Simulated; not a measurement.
# Structure of KI

KI (space group P6₃/mmc, No. 194), a = 4.651 Å and c = 8.682 Å. Cell and atoms were relaxed with LDA.

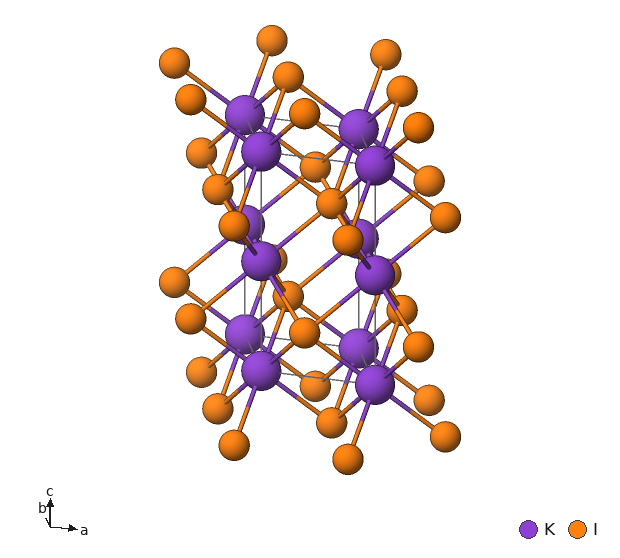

The frame is the conventional cell. Atoms beyond the cell are drawn where they complete the neighbours of those inside.

Around each K lie six I, at the corners of an octahedron, 3.45 Å away. The KI₆ octahedra share faces, edges and corners with one another. Each I is bound to six K. The bonds link all atoms into one three-dimensional net.

With 2 formula units in a cell of 162.6 Å³ the density is 3.39 g/cm³. KI normally takes another structure (Fm3̄m).

The run (cell relaxation, LDA, KI, 4 atoms, k-mesh 8×8×4, cutoff 420 eV) took 39 s on 4 threads of Arm Neoverse V1, shared host.
